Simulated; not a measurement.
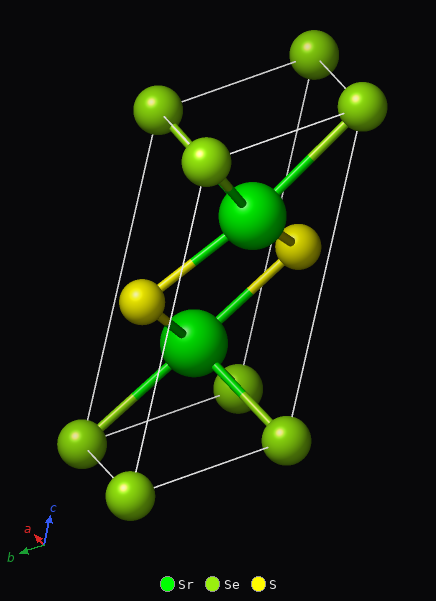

Crystal structure, ball-and-stick style, seen from a general direction. The frame is the unit cell; atoms at its boundary are shown with their periodic copies.

Sr$_{2}$SeS, a = 4.35 Å, b = 4.46 Å, c = 7.48 Å, α = 106.89°, β = 90.08°, γ = 117.40°.

Setup: DFT PBE, scalar-relativistic, plane waves, PAW; a kinetic-energy cutoff of 420 eV, k-points about 0.19 Å⁻¹ apart, Gaussian smearing of 0.02 eV, no spin polarisation.

Predict the gap.

Answer. A semiconductor at this level, with a gap of 2.15 eV on the k-mesh (the true edges may lie between mesh points, so the gap can be somewhat smaller).

How far is the cell from zero pressure?

Answer. The computed pressure is -1.1 GPa (stretched: it would shrink). The stress isn't hydrostatic: its largest component is 1.6 GPa.

Provenance: a structure listed in the Materials Project. The cell was then strained or its atoms displaced on purpose. It was the input of a calculation with the program.

At this level of theory the cell isn't at rest (forces up to 0.9 eV/Å), so its distances can differ from those at equilibrium, the more so the softer the solid.

Run time: the PBE single point behind this (4 atoms in its input) needed 67 s of wall time on one thread (processor not recorded). The program was a development build.
